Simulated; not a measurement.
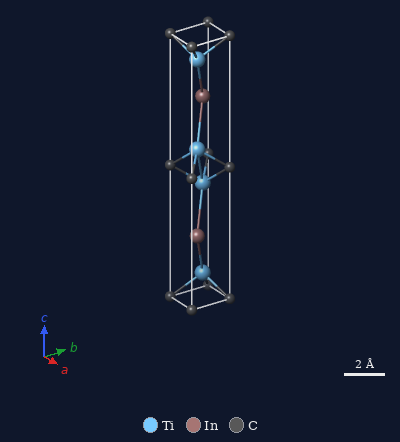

Fig. 1: The input geometry (ball-and-stick view of the cell of the calculation, seen slightly off an axis).

Band-structure calculation of Ti2InC

- system: Ti2InC (P6₃/mmc, 8 atoms in the cell)
- method: DFT LDA, scalar-relativistic, plane waves, PAW, no spin polarisation

The structure derives from a Materials Project entry.

**Input file**
```yaml
crystal:
  lattice:
    - [3.0813990962, 0.0, 0.0]
    - [-1.5406995481, 2.6685698965, 0.0]
    - [0.0, 0.0, 13.8771066706]
  atoms:
    - { symbol: Ti, position: [0.6666666667, 0.3333333333, 0.5790264368] }
    - { symbol: Ti, position: [0.6666666667, 0.3333333333, 0.9209735632] }
    - { symbol: Ti, position: [0.3333333333, 0.6666666667, 0.0790264368] }
    - { symbol: Ti, position: [0.3333333333, 0.6666666667, 0.4209735632] }
    - { symbol: In, position: [0.6666666667, 0.3333333333, 0.25] }
    - { symbol: In, position: [0.3333333333, 0.6666666667, 0.75] }
    - { symbol: C, position: [0.0, 0.0, 0.5] }
    - { symbol: C, position: [0.0, 0.0, 0.0] }
basis:
  ecutwfc: 420
kpoints:
  mp_grid: { grid: [15, 15, 4] }
  band_path:
    path:
      - [[0.0, 0.0, 0.0], [0.5, 0.0, 0.0], [0.33333333, 0.33333333, 0.0], [0.0, 0.0, 0.0], [0.0, 0.0, 0.5], [0.5, 0.0, 0.5], [0.33333333, 0.33333333, 0.5], [0.0, 0.0, 0.5]]
      - [[0.5, 0.0, 0.5], [0.5, 0.0, 0.0]]
      - [[0.33333333, 0.33333333, 0.5], [0.33333333, 0.33333333, 0.0]]
    npoints: 14
hamiltonian:
  xc: lda
scf:
  occupations: { method: gaussian, width: 0.1 }
  n_extra_bands: 20
output:
  forces: true
  stress: true
  eigenvalues: true
  populations: true
  dos: { projected: true, de: 0.02, nscf_kmesh: { grid: [23, 23, 6] } }
  bader: true
  write_density: true
  write_potential: true
  elf: true
  volumetric_format: npy
```

Machine: 2 threads of Intel Xeon @ 2.50GHz (Skylake/Cascade Lake), 189 GiB of memory available, shared host.

Command:
```bash
dft run input.yaml --threads 2 --pin off --max-ram 5120MiB --backend cpu --events-out ev --progress --plain --runs-dir out
```

**Log**
```
scf.n_extra_bands = 20 over 41 filled bands (N_el = 82.0): the run solves 61 bands
Engine: dft, x86_64-unknown-linux-gnu
Pseudopotentials: kind: paw
Pseudopotential: Ti, paw, valence charge 12, recommended cutoff 420 eV (normal), Ti.paw
Pseudopotential: In, paw, valence charge 13, recommended cutoff 420 eV (normal), In.paw
Pseudopotential: C, paw, valence charge 4, recommended cutoff 420 eV (normal), C.paw
Functional definition: SPW92
  exchange = slater_x
  correlation = pw_c
Crystal: 8 atoms, lattice volume = 114.110 Å³
Basis set: ecut = 420 eV, 2207 PW (Γ)
Bands: 61, of which v1, the nominal top of the filled ones, is band 41 counted from 1 (40 counted from 0)
Symmetry: 24 space group operations
Space group: P63/mmc (ITA 194), of the structure as read, at distance tolerance 4.9e-5 Å
k-points: 81 of 900
Non-local potential: Ti, projectors of the file, l = 0: 3, l = 1: 2, l = 2: 3, l = 3: 1
Non-local potential: In, projectors of the file, l = 0: 2, l = 1: 2, l = 2: 2, l = 3: 2
Non-local potential: C, projectors of the file, l = 0: 2, l = 1: 2, l = 2: 1
PAW form: soft (Blöchl's): semilocal exchange-correlation on the pseudo side does not see the compensation charge
PAW frozen core: Ti, regenerated for the run's functional, and the local potential with it (the file was generated under x = pbe(κ = 0.804, μ = 0.2195149727645171), c = pbe(β = 0.06672455060314922))
PAW frozen core: In, regenerated for the run's functional, and the local potential with it (the file was generated under x = pbe(κ = 0.804, μ = 0.2195149727645171), c = pbe(β = 0.06672455060314922))
PAW frozen core: C, regenerated for the run's functional, and the local potential with it (the file was generated under x = pbe(κ = 0.804, μ = 0.2195149727645171), c = pbe(β = 0.06672455060314922))
PAW one-centre angular grid: Ti, 590 points (default); XC on 64 Gauss nodes
PAW one-centre angular grid: In, 590 points (default); XC on 64 Gauss nodes
PAW one-centre angular grid: C, 110 points (default); XC on 64 Gauss nodes
Initial density: superposition of atomic densities (neutral atoms: chi_scale 0, normalization atom), corrected by the library's trained network
Initial wavefunctions: pseudopotential atomic-orbital guess
Functional: x = slater, c = lda
SCF iter   1: F=—  HF=-21207.799677 eV  |F-HF|=—  |Δ(HF+E_count)|=         —  Δρ=8.12e-3  dr2=4.93e-2  ethr=1.77e-3  ⟨swp⟩=5.1  Hψ=19798  notcnv=0  defer=263
preconditioner: auto → Kerker (q_TF=auto, 2.582 Å⁻¹)  [metal: Δε(μ)=0.005 eV  Ē_g=11.453 eV  σ=0.100 eV  W_gap=0.03  n_scr=40 (ndim 8)  ℏωp=24.6 eV  f_vac=0.000  D(μ)=2.62/eV (n_scr^D=8)]
SCF iter   2: F=—  HF=-21207.790097 eV  |F-HF|=—  |Δ(HF+E_count)|=   9.58e-3  Δρ=3.96e-3  dr2=1.53e-2  ethr=6.01e-5  ⟨swp⟩=1.0  Hψ=5783  notcnv=0  defer=344
SCF iter   3: F=—  HF=-21207.787312 eV  |F-HF|=—  |Δ(HF+E_count)|=   2.78e-3  Δρ=6.94e-4  dr2=1.24e-3  ethr=1.86e-5  ⟨swp⟩=2.8  Hψ=5719  notcnv=0  defer=344
SCF iter   4: F=—  HF=-21207.787118 eV  |F-HF|=—  |Δ(HF+E_count)|=   1.95e-4  Δρ=1.48e-4  dr2=7.03e-5  ethr=1.51e-6  ⟨swp⟩=2.0  Hψ=4735  notcnv=0  defer=344
SCF iter   5: F=—  HF=-21207.787103 eV  |F-HF|=—  |Δ(HF+E_count)|=   1.44e-5  Δρ=3.39e-5  dr2=2.03e-6  ethr=8.57e-8  ⟨swp⟩=2.0  Hψ=5867  notcnv=0  defer=344
SCF iter   6: F=—  HF=-21207.787103 eV  |F-HF|=—  |Δ(HF+E_count)|=   4.08e-7  Δρ=1.15e-5  dr2=3.60e-7  ethr=2.48e-9  ⟨swp⟩=3.0  Hψ=7298  notcnv=0  defer=344
SCF iter   7: F=-21207.787103 eV  HF=-21207.787103 eV  |F-HF|=7.43e-9  |Δ(HF+E_count)|=   5.20e-8  Δρ=3.18e-6  dr2=1.11e-8  ethr=1.22e-10  ⟨swp⟩=12.6  Hψ=31655  notcnv=0
SCF 1 converged in 7 iterations: F = -21207.787103 eV  dr2 = 1.11e-8
  greatest PAW one-centre occupation: 0.999 electrons in one spin orbital (limit 2), on the Ti atom at site 3 (counted from 0), in its partial waves of l = 0
```

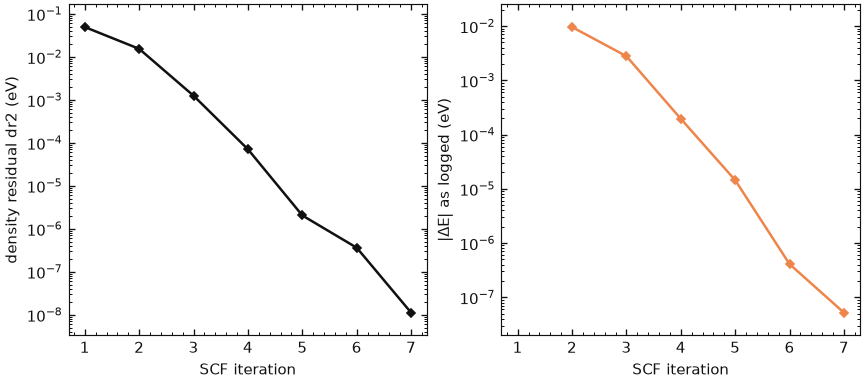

Fig. 2: Convergence of the self-consistent field: density residual dr2 and size of the energy change against the SCF iteration. The residual falls at every step.

```
NSCF: frozen V_eff on 129 k-points
NSCF: frozen V_eff on 224 k-points
SCF converged after 7 iterations
Free energy (F): -21207.787103 eV
Harris-Foulkes:  -21207.787103 eV  (|F-HF|=7.43e-9)
Internal energy: -21207.773498 eV  (E = F + TS)
E sigma→0 (E₀):  -21207.780300 eV
Entropy (-TS):   -0.013605 eV (-1.701 meV/atom)
Fermi energy:    13.820875 eV
--- Per-component energies (eV) ---
  E_band       = -491.603899
  E_kinetic    = 1768.874860
  E_local      = -5275.694832  (includes V_loc(G=0)·N_el)
  E_nonlocal   = 836.397465
  E_hartree    = 2150.472032
  E_xc         = -919.406026
  E_vxc        = -820.639016  (∫ρ·V_xc dr)
  E_paw        = -12205.650475  (= ΣΔE_a)
  E_vpaw       = -1301.485859  (= ΣTr[D̂ρ^β])
  E_aug_tail   = 0.000507  (compensation charges beyond the density's cutoff)
  E_ewald      = -7564.765567
  E_core_change = 1.998539  (= ΣΔE_core)
  E_smearing   = -0.013605  (= −TS)
  E_closure    = 0.000000  (closes the sum)
  Σ components = -21207.787103   (vs F -21207.787103, Δ=0.00e0)
--- Forces (eV/Å), atoms counted from 1 ---
  atom   1  Ti     0.00000000    -0.00000000    -0.00013954
  atom   2  Ti     0.00000000    -0.00000000     0.00013954
  atom   3  Ti     0.00000000     0.00000000    -0.00013954
  atom   4  Ti     0.00000000     0.00000000     0.00013954
  atom   5  In     0.00000000    -0.00000000     0.00000000
  atom   6  In     0.00000000     0.00000000     0.00000000
  atom   7  C     -0.00000000     0.00000000     0.00000000
  atom   8  C     -0.00000000     0.00000000     0.00000000
  max |Σ_I F_I| component: 2.59e-16 eV/Å
--- Stress (GPa, compression-positive) ---
       -0.000290       0.000000      -0.000000
        0.000000      -0.000290       0.000000
       -0.000000       0.000000       0.000347
  P = ⅓ Tr σ = -0.0001 GPa (-0.001 kbar)
--- Band table (eV; the first three rows and the last of 81) ---
  k-point 0: bands = ["-42.1967", "-42.1966", "-42.0979", "-42.0978", "-19.0908", "-19.0883", "-18.6286", "-18.6259", "-18.5679", "-18.5679", "-18.5679", "-18.5679", "-18.4963", "-18.4963", "-18.4963", "-18.4963", "-0.4690", "-0.4667", "-0.4235", "-0.4235", "-0.4234", "-0.4234", "-0.0283", "-0.0283", "-0.0281", "-0.0281", "2.6584", "2.8104", "4.8853", "5.3831", "8.3266", "9.2372", "11.1581", "11.1581", "11.1761", "11.1761", "11.2301", "11.9919", "14.4916", "14.4916", "14.4935", "14.4935", "14.5089", "14.5976", "15.5549", "15.5549", "15.6309", "15.6309", "16.4908", "16.4908", "16.5002", "16.5002", "17.7970", "18.2942", "18.9757", "20.2914", "20.2914", "20.4584", "20.4584", "20.5840", "22.0831"]
  k-point 1: bands = ["-42.1967", "-42.1967", "-42.0979", "-42.0979", "-19.0904", "-19.0886", "-18.6282", "-18.6263", "-18.5679", "-18.5679", "-18.5679", "-18.5679", "-18.4963", "-18.4963", "-18.4963", "-18.4963", "-0.4686", "-0.4670", "-0.4235", "-0.4235", "-0.4234", "-0.4234", "-0.0283", "-0.0283", "-0.0282", "-0.0282", "2.6783", "2.7855", "4.9537", "5.3037", "8.4497", "9.0830", "11.1608", "11.1608", "11.1734", "11.1734", "11.3677", "11.8971", "14.4919", "14.4919", "14.4932", "14.4932", "14.5237", "14.5862", "15.5658", "15.5658", "15.6195", "15.6195", "16.4921", "16.4921", "16.4989", "16.4989", "17.8368", "18.1508", "19.2319", "20.2846", "20.3157", "20.3157", "20.4336", "20.4336", "22.4110"]
  k-point 2: bands = ["-42.1967", "-42.1967", "-42.0979", "-42.0979", "-19.0895", "-19.0895", "-18.6273", "-18.6273", "-18.5679", "-18.5679", "-18.5679", "-18.5679", "-18.4963", "-18.4963", "-18.4963", "-18.4963", "-0.4678", "-0.4678", "-0.4234", "-0.4234", "-0.4234", "-0.4234", "-0.0282", "-0.0282", "-0.0282", "-0.0282", "2.7295", "2.7295", "5.1234", "5.1234", "8.7525", "8.7525", "11.1670", "11.1670", "11.1670", "11.1670", "11.6517", "11.6517", "14.4926", "14.4926", "14.4926", "14.4926", "14.5566", "14.5566", "15.5924", "15.5924", "15.5924", "15.5924", "16.4955", "16.4955", "16.4955", "16.4955", "17.9574", "17.9574", "19.7385", "19.7385", "20.3742", "20.3742", "20.3742", "20.3742", "23.0367"]
  k-point 80: bands = ["-42.0945", "-42.0945", "-42.0944", "-42.0944", "-18.9336", "-18.9336", "-18.9334", "-18.9334", "-18.9021", "-18.9021", "-18.6896", "-18.6896", "-18.6218", "-18.6218", "-18.6215", "-18.6215", "-0.2880", "-0.2880", "-0.2860", "-0.2860", "-0.2549", "-0.2549", "-0.2323", "-0.2323", "-0.0434", "-0.0434", "4.2763", "4.2763", "9.9775", "9.9775", "10.0139", "10.0139", "11.0749", "11.0749", "11.1107", "11.1107", "12.3958", "12.3958", "12.7455", "12.7455", "13.0974", "13.0974", "14.3639", "14.3639", "15.1534", "15.1534", "16.2127", "16.2127", "16.3185", "16.3185", "16.6829", "16.6829", "17.3108", "17.3108", "18.3621", "18.3621", "18.6656", "18.6656", "19.4208", "19.4208", "20.6198"]
--- Löwdin populations: 8 sites ---
  site symbol       q [e]
     0     Ti     11.2943
     1     Ti     11.2943
     2     Ti     11.2943
     3     Ti     11.2943
     4     In     13.4907
     5     In     13.4907
     6      C      4.7737
     7      C      4.7737
  spilling = 0.003587 (of n_electrons = 82.000000)
--- Bader charges: 8 sites ---
  site symbol  charge [e]  shift [e]
     0     Ti      1.2971     0.0002
     1     Ti      1.2971     0.0002
     2     Ti      1.2972     0.0002
     3     Ti      1.2971     0.0002
     4     In     -0.6877     0.0006
     5     In     -0.6877     0.0006
     6      C     -1.9066     0.0001
     7      C     -1.9066     0.0001
  estimated error of the sums over rays = 5.7e-4 e
```

**File bader_charges.tsv**
```
# site	symbol	x_ang	y_ang	z_ang	partial_charge_e	electrons	volume_ang3	relative_density_drop	shared_charge_e	partial_wave_shift_e
# quadrature_error_electrons = 5.7e-4
0	Ti	1.5407	0.8895	8.0352	1.29714	20.70286	10.43	-	1.29714	0.00020
1	Ti	1.5407	0.8895	12.7804	1.29713	20.70287	10.43	-	1.29713	0.00020
2	Ti	0.0000	1.7790	1.0967	1.29715	20.70285	10.43	-	1.29715	0.00020
3	Ti	0.0000	1.7790	5.8419	1.29709	20.70291	10.43	-	1.29709	0.00020
4	In	1.5407	0.8895	3.4693	-0.68767	49.68767	23.78	-	-0.68767	0.00055
5	In	0.0000	1.7790	10.4078	-0.68767	49.68767	23.78	-	-0.68767	0.00055
6	C	0.0000	0.0000	6.9386	-1.90657	7.90657	12.41	-	-1.90657	0.00015
7	C	0.0000	0.0000	0.0000	-1.90661	7.90661	12.41	-	-1.90661	0.00015
```

**File populations.tsv**
```
# site	symbol	l	j	q
# orbitals = lowdin
# n_electrons = 82.000000
# spilling = 0.003587
0	Ti	0_3S	-	1.877799
0	Ti	0_4S	-	0.510115
0	Ti	1_3P	-	5.981778
0	Ti	2_3D	-	2.924571
1	Ti	0_3S	-	1.877799
1	Ti	0_4S	-	0.510115
1	Ti	1_3P	-	5.981778
1	Ti	2_3D	-	2.924571
2	Ti	0_3S	-	1.877799
2	Ti	0_4S	-	0.510115
2	Ti	1_3P	-	5.981778
2	Ti	2_3D	-	2.924571
3	Ti	0_3S	-	1.877799
3	Ti	0_4S	-	0.510115
3	Ti	1_3P	-	5.981778
3	Ti	2_3D	-	2.924571
4	In	0_5S	-	1.170127
4	In	1_5P	-	2.353348
4	In	2_4D	-	9.967218
5	In	0_5S	-	1.170127
5	In	1_5P	-	2.353348
5	In	2_4D	-	9.967218
6	C	0_2S	-	1.327952
6	C	1_2P	-	3.445762
7	C	0_2S	-	1.327952
7	C	1_2P	-	3.445762
```

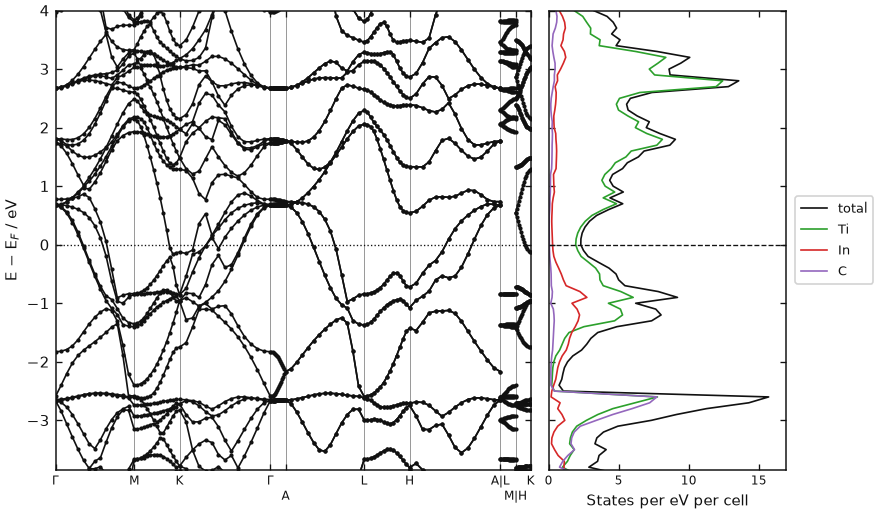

Fig. 3: Band structure along Γ–M–K–Γ–A–L–H–A|L–M|H–K and density of states (projected on Löwdin-orthogonalised atomic shells), with energies from the Fermi level. Bands cross the Fermi level: a metal at this level of theory.

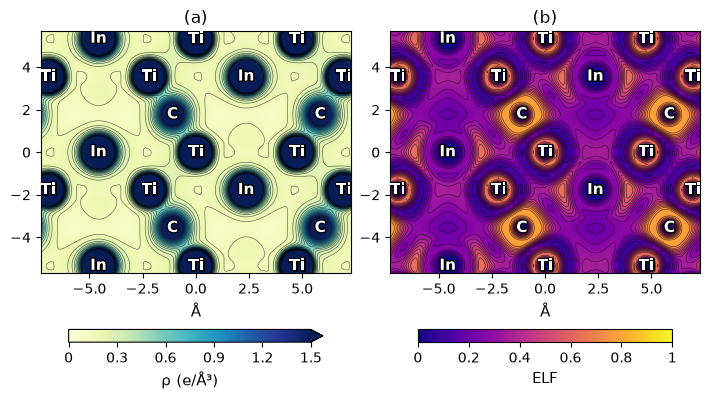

Fig. 4: (a) valence pseudo-density; (b) electron localisation function on the (110) plane of the conventional cell. The section cuts through Ti, In and C sites. Ti–C (2.09 Å): the density is about 0.58 e/Å³ at the midpoint; the ELF is about 0.25 at the midpoint; a polar contact without a shared pair, in a metal. Ti–Ti (2.82 Å): ρ at the midpoint is about 0.25 e/Å³; the ELF is about 0.20 at the midpoint (no shared electron pair). Ti–In (2.97 Å): ρ at the midpoint is about 0.21 e/Å³; the ELF is about 0.40 at the midpoint (no localised pair between them). Away from the nuclei the density in this plane falls to 0.1 e/Å³ at its lowest. The strong features right at Ti lie inside the PAW spheres (semicore, d or f shells) and say nothing about bonding. In a PAW calculation such maps are meaningful between the atoms, not at the nuclei.

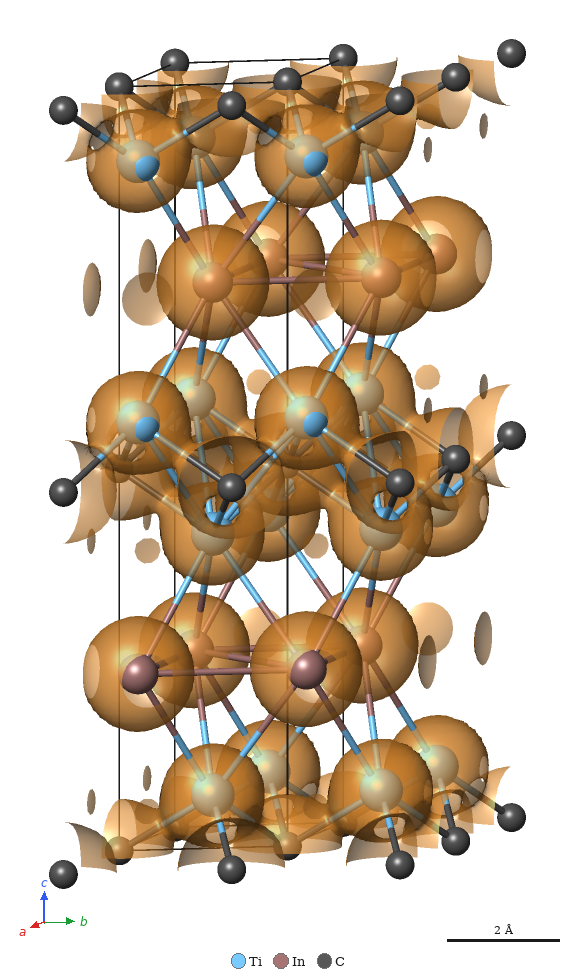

Fig. 5: Isosurface of the valence pseudo-density at 0.5 e/Å³ (orange), seen slightly off an axis. Sticks mark near contacts. The outline is the cell set on symmetry axes. At this value the density is joined into sheets; it holds about 75 % of the electrons treated as valence (semicore included). It is pinched off along the Ti–Ti (2.82 Å), Ti–In (2.97 Å) and In–In (3.08 Å) contacts. On the grid the lowest density along these lines, outside the cores, is 0.58 e/Å³ (Ti–C, 2.09 Å), 0.25 e/Å³ (Ti–Ti, 2.82 Å), 0.19 e/Å³ (Ti–In, 2.97 Å) and 0.18 e/Å³ (In–In, 3.08 Å).

**Key numbers**

| quantity | value |
| --- | --- |
| outcome | converged |
| space group (tolerance 0.01 Å) | P6₃/mmc (194) |
| electrons treated | 82 |
| free energy | −21207.7871 eV |
| Fermi energy | 13.821 eV |
| gap on the k-point mesh | none (metallic) |
| pressure | 0.00 GPa |
| largest force (length of the vector) | under 0.001 eV/Å |
| wall time | 3.1 min (CPU time 5.9 min) |
| peak memory | 1.1 GiB |
